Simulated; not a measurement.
**TiAl: 7 runs along one coordinate**

System: TiAl (P4/mmm, 2 atoms in the cell).
Method: DFT PBEsol, scalar-relativistic, plane waves, PAW, no spin polarisation.

The 7 runs differ only in the geometry, by a strain of the cell at fixed fractional positions. Against run 4, the strain is εxx = 0.99 η, εyy = 0.99 η and εzz = η. The structure derives from an entry of the Crystallography Open Database.

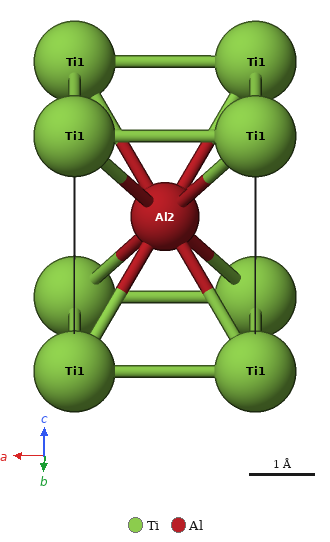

Figure 1. The structure of run 4 (ball-and-stick view of the cell of the calculation, seen at an oblique angle; atoms are numbered from 1 in the order of the input).

**Input of run 4**
```yaml
crystal:
  lattice:
    - [2.7950114548, 0.0, 0.0]
    - [0.0, 2.7950114548, 0.0]
    - [0.0, 0.0, 3.9882]
  atoms:
    - { symbol: Ti, position: [0.0, 0.0, 0.0] }
    - { symbol: Al, position: [0.5, 0.5, 0.5] }
basis:
  ecutwfc: 520.0
kpoints:
  mp_grid: { grid: [16, 16, 12] }
hamiltonian:
  xc: pbesol
scf:
  occupations: { method: gaussian, width: 0.15 }
output:
  forces: true
  stress: true
  eigenvalues: true
```

Command:
```bash
dft run input.yaml --threads 1 --pin off --max-ram 2048MiB --backend cpu --events-out ev --progress --plain --runs-dir out
```

Run 3 differs from it as follows:
```diff
-    - [2.7950114548, 0.0, 0.0]
-    - [0.0, 2.7950114548, 0.0]
-    - [0.0, 0.0, 3.9882]
+    - [2.7601, 0.0, 0.0]
+    - [0.0, 2.7601, 0.0]
+    - [0.0, 0.0, 3.9377]
```

**Results, with one run withheld**

```tsv
run	strain parameter η (%)	free energy per atom, from the lowest run given (meV)	pressure (GPa)
1	−3.7977	103.70	19.62
2	−2.5324	48.57	12.69
3	−1.2656	?	?
4	0.0000	0.00	1.56
5	2.5327	20.76	−6.59
6	3.7980	52.75	−9.75
7	5.0656	97.19	−12.41
```

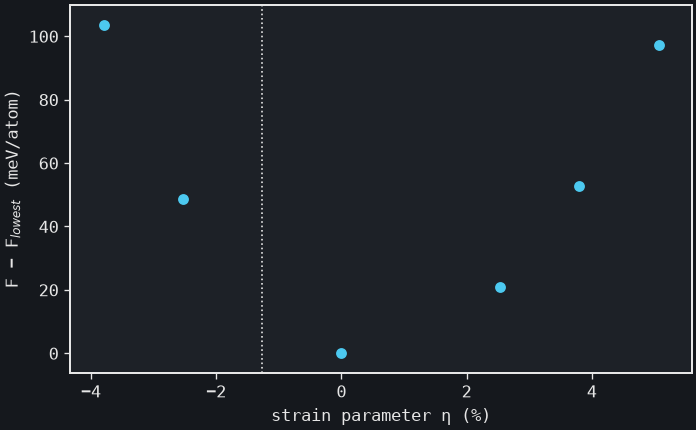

Figure 2. Free energy per atom of the runs given; the dotted line marks run 3.

Fit the runs given and predict run 3.

A cubic polynomial in the coordinate, fitted to the 6 runs given, misses them by at most 0.14 meV per atom. With x = η − 0.8444, it reads F = −0.20196 + 4.2748 x + 5.0641 x² − 0.14547 x³ (meV per atom). At run 3 it gives 14.69 meV per atom, and the run itself gives 14.66. The fit has its minimum at η = 0.4297 %.

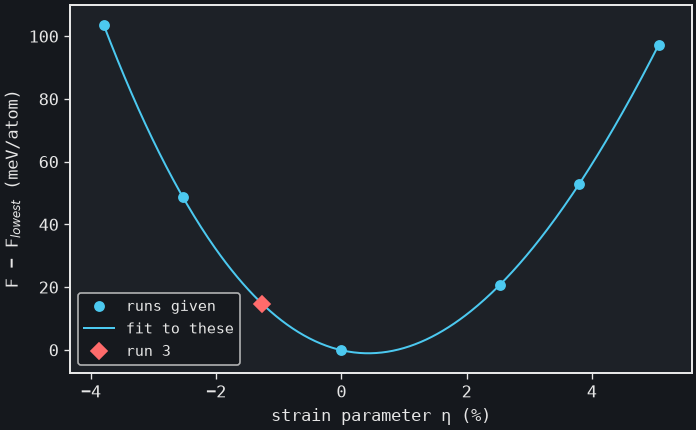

Figure 3. The fit and the withheld run.

**Output, shortened to warnings, some set-up lines, iterations and results (run 3)**
```
Basis set: ecut = 520 eV, 807 PW (Γ), exchange–correlation on 48×48×60 points (8 copies of the dense FFT grid, shifted against one another)
Symmetry: 16 space group operations
k-points: 315 of 3072
Initial density: superposition of atomic densities (neutral atoms: chi_scale 0, normalization atom), corrected by the library's trained network
[...]
SCF iter   1: F=—  HF=-2999.247896 eV  |F-HF|=—  |Δ(HF+E_count)|=         —  Δρ=4.35e-3  dr2=5.64e-3  ethr=1.77e-3  ⟨swp⟩=5.0  Hψ=18880  notcnv=0
SCF iter   2: F=—  HF=-2999.246588 eV  |F-HF|=—  |Δ(HF+E_count)|=   1.31e-3  Δρ=2.30e-3  dr2=2.84e-3  ethr=3.76e-5  ⟨swp⟩=1.0  Hψ=6326  notcnv=0
SCF iter   3: F=—  HF=-2999.245915 eV  |F-HF|=—  |Δ(HF+E_count)|=   6.73e-4  Δρ=4.42e-4  dr2=5.77e-5  ethr=1.89e-5  ⟨swp⟩=2.2  Hψ=4756  notcnv=0
SCF iter   4: F=—  HF=-2999.245892 eV  |F-HF|=—  |Δ(HF+E_count)|=   2.27e-5  Δρ=1.16e-4  dr2=3.64e-6  ethr=3.85e-7  ⟨swp⟩=2.0  Hψ=4884  notcnv=0
SCF iter   5: F=-2999.245892 eV  HF=-2999.245892 eV  |F-HF|=4.38e-10  |Δ(HF+E_count)|=   1.21e-7  Δρ=2.15e-5  dr2=6.84e-8  ethr=2.42e-8  ⟨swp⟩=1.7  Hψ=4231  notcnv=0
SCF iter   6: F=-2999.245892 eV  HF=-2999.245892 eV  |F-HF|=2.81e-10  |Δ(HF+E_count)|=   1.88e-8  Δρ=2.19e-6  dr2=4.83e-10  ethr=4.56e-10  ⟨swp⟩=2.4  Hψ=12509  notcnv=0
SCF 1 converged in 6 iterations: F = -2999.245892 eV  dr2 = 4.83e-10
SCF converged after 6 iterations
Free energy (F): -2999.245892 eV
Harris-Foulkes:  -2999.245892 eV  (|F-HF|=2.81e-10)
Internal energy: -2999.226354 eV  (E = F + TS)
E sigma→0 (E₀):  -2999.236123 eV
Entropy (-TS):   -0.019538 eV (-9.769 meV/atom)
Fermi energy:    11.932721 eV
--- Per-component energies (eV) ---
  E_band       = -148.578281
  E_kinetic    = 299.635587
  E_local      = -1036.230179  (includes V_loc(G=0)·N_el)
  E_nonlocal   = 20.897451
  E_hartree    = 447.745499
  E_xc         = -137.835687
  E_vxc        = -152.918039  (∫ρ·V_xc dr)
  E_paw        = -1478.274003  (= ΣΔE_a)
  E_vpaw       = -175.453995  (= ΣTr[D̂ρ^β])
  E_aug_tail   = 0.000054  (compensation charges beyond the density's cutoff)
  E_ewald      = -1115.323600
  E_core_change = 0.158523  (= ΣΔE_core)
  E_smearing   = -0.019538  (= −TS)
  E_closure    = 0.000000  (closes the sum)
  Σ components = -2999.245892   (vs F -2999.245892, Δ=0.00e0)
--- Forces (eV/Å), atoms counted from 1 ---
  atom   1  Ti    -0.00000000     0.00000000     0.00000000
  atom   2  Al     0.00000000    -0.00000000    -0.00000000
  max |Σ_I F_I| component: 5.79e-31 eV/Å
--- Stress (GPa, compression-positive) ---
        6.375270       0.000000       0.000000
        0.000000       6.375270       0.000000
        0.000000       0.000000       7.356245
  P = ⅓ Tr σ = 6.7023 GPa (67.023 kbar)
```

Time and hardware: 7 timed runs behind this (PBEsol single point; inputs of 2 atoms) needed 3.8 to 4.7 s of wall time each (median 4.2 s), on one thread of Intel Xeon 6975P-C (Granite Rapids). The hosts were shared, so the times are rough. The program was a development build.
